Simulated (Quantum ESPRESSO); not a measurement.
# Bands by layer and vacuum level of monolayer HfNCl, strain -4 %, part 2 of 3

Aim: the bands that angle-resolved photoemission would see on monolayer HfNCl, strain -4 %, and the vacuum level. Spin–orbit coupling is left out of the bands unless a step names it.

Quantum ESPRESSO 7.5; DFT, PBEsol, plane waves, ultrasoft GBRV pseudopotentials, scalar-relativistic.

So far, gap on the k-mesh (eV): step 2 (relaxation) 2.41.

### Step 3. Self-consistent run

The self-consistent run comes first.

scf.in reads:

```
&control
  calculation = 'scf'
  prefix = 'pes'
  outdir = './tmp'
  pseudo_dir = './pp'
  tprnfor = .true.
/
&system
  ibrav = 0
  nat = 6
  ntyp = 3
  ecutwfc = 40.0
  ecutrho = 200.0
  occupations = 'smearing'
  nbnd = 32
  smearing = 'fd'
  degauss = 0.00147
/
&electrons
  conv_thr = 3.6e-08
  mixing_beta = 0.3
  electron_maxstep = 120
  mixing_mode = 'local-TF'
/
ATOMIC_SPECIES
Cl 35.4500 cl_pbesol_v1.4.uspp.F.UPF
Hf 178.4900 hf_pbesol_v1.uspp.F.UPF
N 14.0070 n_pbesol_v1.2.uspp.F.UPF
CELL_PARAMETERS angstrom
 3.422003270 0.000000000 0.000000000
 -1.711001630 2.963540380 0.000000000
 0.000000000 0.000000000 21.205206340
ATOMIC_POSITIONS crystal
Cl 0.333333330 0.666666670 0.649773270
Hf 0.666666670 0.333333330 0.563707550
N 0.000000000 0.000000000 0.540164970
N 0.666666670 0.333333330 0.459835030
Hf 0.000000000 0.000000000 0.436292450
Cl 0.333333330 0.666666670 0.350226730
K_POINTS automatic
12 12 1 0 0 0
```

The run is started by

```console
> OMP_NUM_THREADS=1 mpirun -n 4 pw.x -nk 4 -in scf.in > scf.out
```

Log:

```text
[banner, memory and clock lines left out]
Program PWSCF v.7.5 starts

          URL

     Message from routine setup:
     using ibrav=0 with symmetry is DISCOURAGED, use correct ibrav instead

     G-vector sticks info

     bravais-lattice index     =            0
     lattice parameter (alat)  =       6.4666  a.u.
     unit-cell volume          =    1451.2104 (a.u.)^3
     number of atoms/cell      =            6
     number of atomic types    =            3
     number of electrons       =        48.00
     number of Kohn-Sham states=           32
     kinetic-energy cutoff     =      40.0000  Ry
     charge density cutoff     =     200.0000  Ry
     scf convergence threshold =      3.6E-08
     mixing beta               =       0.3000
     number of iterations used =            8  local-TF  mixing
     Exchange-correlation= SLA  PW   PSX  PSC
                           (   1   4  10   8   0   0   0)

     celldm(1)=   6.466649  celldm(2)=   0.000000  celldm(3)=   0.000000
     celldm(4)=   0.000000  celldm(5)=   0.000000  celldm(6)=   0.000000

     crystal axes: (cart. coord. in units of alat)
               a(1) = (   1.000000   0.000000   0.000000 )
               a(2) = (  -0.500000   0.866025   0.000000 )
               a(3) = (   0.000000   0.000000   6.196723 )

     reciprocal axes: (cart. coord. in units 2 pi/alat)
               b(1) = (  1.000000  0.577351 -0.000000 )
               b(2) = (  0.000000  1.154701  0.000000 )
               b(3) = (  0.000000 -0.000000  0.161376 )

     PseudoPot. # 1 for Cl read from file:
     ./pp/cl_pbesol_v1.4.uspp.F.UPF
     Pseudo is Ultrasoft + core correction, Zval =  7.0
     Generated by new atomic code, or converted to UPF format
     Using radial grid of  909 points,  6 beta functions with:
                l(1) =   0
                l(2) =   0
                l(3) =   1
                l(4) =   1
                l(5) =   2
                l(6) =   2
     Q(r) pseudized with  8 coefficients,  rinner =    1.300   1.300   1.300
                                                       1.300   1.300

     PseudoPot. # 2 for Hf read from file:
     ./pp/hf_pbesol_v1.uspp.F.UPF
     Pseudo is Ultrasoft + core correction, Zval = 12.0
     Generated by new atomic code, or converted to UPF format
     Using radial grid of  921 points,  8 beta functions with:
                l(1) =   0
                l(2) =   0
                l(3) =   0
                l(4) =   1
                l(5) =   1
                l(6) =   2
                l(7) =   2
                l(8) =   3
     Q(r) pseudized with  6 coefficients,  rinner =    1.200   1.200   1.200
                                                       1.200   1.200   1.200
                                                       1.200

     PseudoPot. # 3 for N  read from file:
     ./pp/n_pbesol_v1.2.uspp.F.UPF
     Pseudo is Ultrasoft + core correction, Zval =  5.0
     Generated by new atomic code, or converted to UPF format
     Using radial grid of  729 points,  4 beta functions with:
                l(1) =   0
                l(2) =   0
                l(3) =   1
                l(4) =   1
     Q(r) pseudized with  8 coefficients,  rinner =    0.900   0.900   0.900

     atomic species   valence    mass     pseudopotential
     Cl                7.00    35.45000     Cl( 1.00)
     Hf               12.00   178.49000     Hf( 1.00)
     N                 5.00    14.00700     N ( 1.00)

     12 Sym. Ops., with inversion, found ( 6 have fractional translation)

   Cartesian axes

     site n.     atom                  positions (alat units)
         1        Cl     tau(   1) = (  -0.0000000   0.5773500   4.0264650  )
         2        Hf     tau(   2) = (   0.5000000   0.2886750   3.4931395  )
         3        N      tau(   3) = (   0.0000000   0.0000000   3.3472527  )
         4        N      tau(   4) = (   0.5000000   0.2886750   2.8494703  )
         5        Hf     tau(   5) = (   0.0000000   0.0000000   2.7035835  )
         6        Cl     tau(   6) = (  -0.0000000   0.5773500   2.1702580  )

     number of k points=    19  Fermi-Dirac smearing, width (Ry)=  0.0015
                       cart. coord. in units 2pi/alat
        k(    1) = (   0.0000000   0.0000000   0.0000000), wk =   0.0138889
        k(    2) = (   0.0000000   0.0962251   0.0000000), wk =   0.0833333
        k(    3) = (   0.0000000   0.1924502   0.0000000), wk =   0.0833333
        k(    4) = (   0.0000000   0.2886753   0.0000000), wk =   0.0833333
        k(    5) = (   0.0000000   0.3849004   0.0000000), wk =   0.0833333
        k(    6) = (   0.0000000   0.4811254   0.0000000), wk =   0.0833333
        k(    7) = (   0.0000000  -0.5773505   0.0000000), wk =   0.0416667
        k(    8) = (   0.0833333   0.1443376   0.0000000), wk =   0.0833333
        k(    9) = (   0.0833333   0.2405627   0.0000000), wk =   0.1666667
        k(   10) = (   0.0833333   0.3367878   0.0000000), wk =   0.1666667
        k(   11) = (   0.0833333   0.4330129   0.0000000), wk =   0.1666667
        k(   12) = (   0.0833333   0.5292380   0.0000000), wk =   0.1666667
        k(   13) = (   0.1666667   0.2886753   0.0000000), wk =   0.0833333
        k(   14) = (   0.1666667   0.3849004   0.0000000), wk =   0.1666667
        k(   15) = (   0.1666667   0.4811254   0.0000000), wk =   0.1666667
        k(   16) = (   0.1666667   0.5773505   0.0000000), wk =   0.0833333
        k(   17) = (   0.2500000   0.4330129   0.0000000), wk =   0.0833333
        k(   18) = (   0.2500000   0.5292380   0.0000000), wk =   0.1666667
        k(   19) = (   0.3333333   0.5773505   0.0000000), wk =   0.0277778

     Dense  grid:    69511 G-vectors     FFT dimensions: (  30,  30, 192)

     Smooth grid:    49451 G-vectors     FFT dimensions: (  27,  27, 162)

     Check: negative core charge=   -0.000017

     Initial potential from superposition of free atoms

     starting charge      44.0000, renormalised to      48.0000

     negative rho (up, down):  2.620E-01 0.000E+00
     Starting wfcs are   42 randomized atomic wfcs

     per-process dynamical memory:    82.9 Mb

     Self-consistent Calculation

     iteration #  1     ecut=    40.00 Ry     beta= 0.30
     Davidson diagonalization with overlap
     ethr =  1.00E-02,  avg # of iterations =  2.6

     negative rho (up, down):  2.424E-01 0.000E+00

     total energy              =    -425.52774221 Ry
     estimated scf accuracy    <      16.48808780 Ry

     iteration #  2     ecut=    40.00 Ry     beta= 0.30
     Davidson diagonalization with overlap
     ethr =  1.00E-02,  avg # of iterations =  1.0

[...]
iteration # 10     ecut=    40.00 Ry     beta= 0.30
     Davidson diagonalization with overlap
     ethr =  5.73E-05,  avg # of iterations =  1.3

     negative rho (up, down):  2.616E-01 0.000E+00

     total energy              =    -424.49479079 Ry
     estimated scf accuracy    <       0.02633625 Ry

     iteration # 11     ecut=    40.00 Ry     beta= 0.30
     Davidson diagonalization with overlap
     ethr =  5.49E-05,  avg # of iterations =  3.5

     negative rho (up, down):  2.815E-01 0.000E+00

     total energy              =    -424.50259485 Ry
     estimated scf accuracy    <       0.01374987 Ry

     iteration # 12     ecut=    40.00 Ry     beta= 0.30
     Davidson diagonalization with overlap
     ethr =  2.86E-05,  avg # of iterations =  4.6

     negative rho (up, down):  2.660E-01 0.000E+00

     total energy              =    -424.49895224 Ry
     estimated scf accuracy    <       0.00848349 Ry

     iteration # 13     ecut=    40.00 Ry     beta= 0.30
     Davidson diagonalization with overlap
     ethr =  1.77E-05,  avg # of iterations =  4.3

     negative rho (up, down):  2.607E-01 0.000E+00

     total energy              =    -424.50071511 Ry
     estimated scf accuracy    <       0.00048702 Ry

     iteration # 14     ecut=    40.00 Ry     beta= 0.30
     Davidson diagonalization with overlap
     ethr =  1.01E-06,  avg # of iterations =  5.4

     negative rho (up, down):  2.522E-01 0.000E+00

     total energy              =    -424.50037621 Ry
     estimated scf accuracy    <       0.00099720 Ry

     iteration # 15     ecut=    40.00 Ry     beta= 0.30
     Davidson diagonalization with overlap
     ethr =  1.01E-06,  avg # of iterations =  4.6

     negative rho (up, down):  2.511E-01 0.000E+00

     total energy              =    -424.50058929 Ry
     estimated scf accuracy    <       0.00020649 Ry

     iteration # 16     ecut=    40.00 Ry     beta= 0.30
     Davidson diagonalization with overlap
     ethr =  4.30E-07,  avg # of iterations =  2.5

     negative rho (up, down):  2.508E-01 0.000E+00

     total energy              =    -424.50063229 Ry
     estimated scf accuracy    <       0.00000231 Ry

     iteration # 17     ecut=    40.00 Ry     beta= 0.30
     Davidson diagonalization with overlap
     ethr =  4.82E-09,  avg # of iterations =  5.1

     negative rho (up, down):  2.511E-01 0.000E+00

     total energy              =    -424.50062989 Ry
     estimated scf accuracy    <       0.00001958 Ry

     iteration # 18     ecut=    40.00 Ry     beta= 0.30
     Davidson diagonalization with overlap
     ethr =  4.82E-09,  avg # of iterations =  4.5

     negative rho (up, down):  2.510E-01 0.000E+00

     total energy              =    -424.50063333 Ry
     estimated scf accuracy    <       0.00000014 Ry

     iteration # 19     ecut=    40.00 Ry     beta= 0.30
     Davidson diagonalization with overlap
     ethr =  2.83E-10,  avg # of iterations =  3.7

     negative rho (up, down):  2.510E-01 0.000E+00

     total energy              =    -424.50063334 Ry
     estimated scf accuracy    <       0.00000006 Ry

     iteration # 20     ecut=    40.00 Ry     beta= 0.30
     Davidson diagonalization with overlap
     ethr =  1.16E-10,  avg # of iterations =  2.2

     negative rho (up, down):  2.510E-01 0.000E+00

     End of self-consistent calculation

          k = 0.0000 0.0000 0.0000 (  6273 PWs)   bands (ev):

   -60.1126 -60.0940 -29.1634 -28.7959 -28.7749 -28.7749 -28.7199 -28.7199
   -14.9401 -14.6711 -13.1181 -12.2915  -4.0692  -3.6284  -3.6284  -3.3067
    -3.0474  -3.0474  -2.2289  -0.7536  -0.7536  -0.7208  -0.7208   0.6073
     4.1333   4.1333   4.7351   5.1508   5.1508   5.1843   5.6270   6.0343

          k = 0.0000 0.0962 0.0000 (  6253 PWs)   bands (ev):

   -60.1111 -60.0931 -29.1572 -28.8274 -28.7832 -28.7776 -28.7503 -28.7259
   -14.8624 -14.6193 -13.0823 -12.2482  -4.0439  -3.9854  -3.5586  -3.2641
    -2.9228  -2.9014  -2.0288  -1.1340  -0.9642  -0.8849  -0.7336   0.5649
     4.1705   4.1916   4.6399   5.2192   5.4071   5.5683   5.8147   6.1597

          k = 0.0000 0.1925 0.0000 (  6229 PWs)   bands (ev):

   -60.1070 -60.0906 -29.1440 -28.9174 -28.8286 -28.8056 -28.7801 -28.7423
   -14.6566 -14.4816 -12.9750 -12.1325  -4.3274  -3.9845  -3.5468  -3.3638
    -2.5822  -2.5749  -1.9306  -1.7450  -1.4260  -1.1312  -0.8349   0.3584
     4.2608   4.3378   4.7508   5.3889   5.8647   6.1331   6.3337   6.6095

          k = 0.0000 0.2887 0.0000 (  6215 PWs)   bands (ev):

   -60.1012 -60.0873 -29.1448 -29.0381 -28.9098 -28.8355 -28.7862 -28.7653
   -14.3966 -14.3019 -12.7974 -11.9839  -4.5538  -3.9193  -3.6428  -3.0960
    -2.9909  -2.5430  -2.1450  -1.6989  -1.4007  -1.3912  -0.9071   0.0664
     4.4591   4.5407   4.9413   5.5896   6.0671   6.6915   6.8724   7.2205

          k = 0.0000 0.3849 0.0000 (  6211 PWs)   bands (ev):

[...]
k = 0.0000 0.4811 0.0000 (  6180 PWs)   bands (ev):

[...]
k = 0.0000-0.5774 0.0000 (  6146 PWs)   bands (ev):

[...]
k = 0.0833 0.1443 0.0000 (  6251 PWs)   bands (ev):

[...]
k = 0.0833 0.2406 0.0000 (  6230 PWs)   bands (ev):

[...]
k = 0.0833 0.3368 0.0000 (  6220 PWs)   bands (ev):

[...]
k = 0.0833 0.4330 0.0000 (  6193 PWs)   bands (ev):

[...]
k = 0.0833 0.5292 0.0000 (  6167 PWs)   bands (ev):

[...]
k = 0.1667 0.2887 0.0000 (  6205 PWs)   bands (ev):

[...]
k = 0.1667 0.3849 0.0000 (  6184 PWs)   bands (ev):

[...]
k = 0.1667 0.4811 0.0000 (  6176 PWs)   bands (ev):

[...]
k = 0.1667 0.5774 0.0000 (  6186 PWs)   bands (ev):

[...]
k = 0.2500 0.4330 0.0000 (  6183 PWs)   bands (ev):

[...]
k = 0.2500 0.5292 0.0000 (  6178 PWs)   bands (ev):

   -60.0850 -60.0818 -29.2137 -29.2031 -29.0331 -28.9440 -28.8659 -28.8261
   -13.8976 -13.8954 -12.0228 -11.7747  -4.5803  -3.9538  -3.6681  -3.3334
    -2.9779  -2.9343  -2.9182  -2.0178  -1.6117  -1.2700  -0.6352   0.1148
     3.2187   4.1564   5.6891   5.8437   6.6626   6.8486   7.4341   8.0437

          k = 0.3333 0.5774 0.0000 (  6186 PWs)   bands (ev):

   -60.0828 -60.0828 -29.1936 -29.1936 -29.0719 -28.9713 -28.8456 -28.8456
   -13.8734 -13.8700 -11.8639 -11.8639  -4.2329  -4.2329  -3.4383  -3.4114
    -3.4114  -2.8127  -2.7831  -1.9424  -1.9424  -0.9461  -0.9461   0.1401
     3.0170   3.9523   5.7470   5.7470   6.9098   7.0779   7.8125   7.8125

     the Fermi energy is     1.8165 ev

!    total energy              =    -424.50063334 Ry
     estimated scf accuracy    <       0.00000002 Ry
     smearing contrib. (-TS)   =       0.00000000 Ry
     internal energy E=F+TS    =    -424.50063334 Ry

     The total energy is F=E-TS. E is the sum of the following terms:
     one-electron contribution =   -2401.78824627 Ry
     hartree contribution      =    1207.03765661 Ry
     xc contribution           =    -180.49979706 Ry
     ewald contribution        =     950.74975339 Ry

     convergence has been achieved in  20 iterations

     negative rho (up, down):  2.510E-01 0.000E+00

     Forces acting on atoms (cartesian axes, Ry/au):

     atom    1 type  1   force =     0.00000000   -0.00000000    0.00233858
     atom    2 type  2   force =     0.00000000    0.00000000    0.00246700
     atom    3 type  3   force =    -0.00000000   -0.00000000    0.00062205
     atom    4 type  3   force =     0.00000000    0.00000000   -0.00062205
     atom    5 type  2   force =     0.00000000   -0.00000000   -0.00246700
     atom    6 type  1   force =     0.00000000    0.00000000   -0.00233858

     Total force =     0.004887     Total SCF correction =     0.000315

     XML data file, charge density, pseudopotentials, collected wavefunctions

                                        0.00s GPU  (     475 calls)
```

Elapsed: 58 s, on 4 MPI ranks of Intel Xeon at 2.70GHz, shared host.

Numbers from this step:

- free energy: -5775.6253 eV
- Fermi energy: 1.817 eV

### Step 4. Planar potential and vacuum level

pp.x writes the bare plus Hartree potential and average.x takes its planar mean, whose flat part in the vacuum is the vacuum level.

pp.in reads:

```
&inputpp
  prefix = 'pes'
  outdir = './tmp'
  filplot = 'v.dat'
  plot_num = 11
/
```

average.in reads:

```
1
v.dat
1.0
400
3
3.779
```

The run is started by

```console
> OMP_NUM_THREADS=1 pp.x -in pp.in > pp.out
> OMP_NUM_THREADS=1 average.x < average.in > average.out
```

Log:

```text
[banner, memory and clock lines left out]
Program POST-PROC v.7.5 starts

          URL

     ./tmp/pes.save/

     IMPORTANT: XC functional enforced from input :
     Exchange-correlation= PBESOL
                           (   1   4  10   8   0   0   0)
     Any further DFT definition will be discarded
     Please, verify this is what you really want

     G-vector sticks info

     Check: negative core charge=   -0.000017

     negative rho (up, down):  2.510E-01 0.000E+00

     Calling punch_plot, plot_num =  11
     Writing data to file  v.dat
     Message from routine chdens:
     namelist plot not found or invalid, exiting
```

The job ended after 4.2 s (1 MPI rank).

Numbers from this step:

```yaml
ionisation_potential_upper_face: 6.396 eV
upper_vacuum_level_less_the_lowest_empty_level_kohn_sham_affinity: 3.986 eV
ionisation_potential_lower_face: 6.396 eV
```

The planar mean, electrostatic potential oscillates, so the rows of the table below give means over windows of 2 Å about each position, cut where the curve ends. Its maxima inside the range that stand out by 2 % of the span (Å: eV): 8.2: -1.64, 10.6: 1.45, 13.0: -1.64. Its minima: 7.4: -12.2, 9.7: -12.8, 11.5: -12.8, 13.8: -12.2.

From the valence-band maximum. The planar mean, electrostatic potential by z; means over each step:

```csv
z (Å),"planar mean, electrostatic potential (eV)"
0,6.40
2,6.40
4,6.39
6,4.89
8,-5.95
10,-5.24
12,-6.75
14,-3.32
16,6.30
18,6.40
20,6.40
```

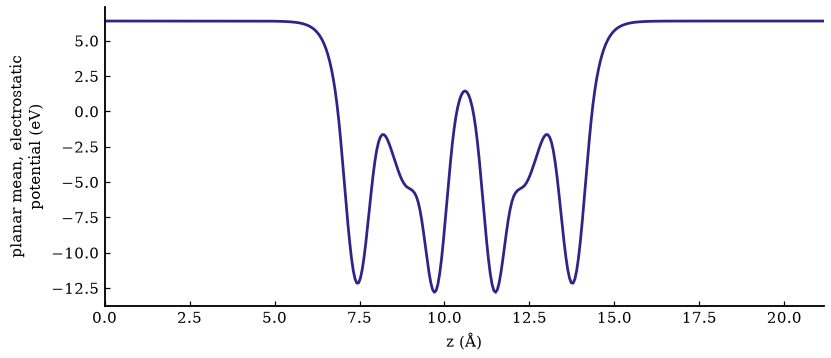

Planar mean, electrostatic potential, plotted against z.

(Part 2 of 3 ends here.)

[Logs are printed without paths, hosts, clocks, repeated set-up lines and the standing remarks that a program may print on its own settings, such as how far it seeks lower states.]

[Hosts, paths, dates, database ids (printed as entryN), source tags and the programs' standing remarks are cut or masked in the printed files.]

[Maps of the electrostatic potential energy from the unnamed code leave out the sawtooth potential of an applied field or a dipole correction, so their vacuum need not be flat; work functions include it.]
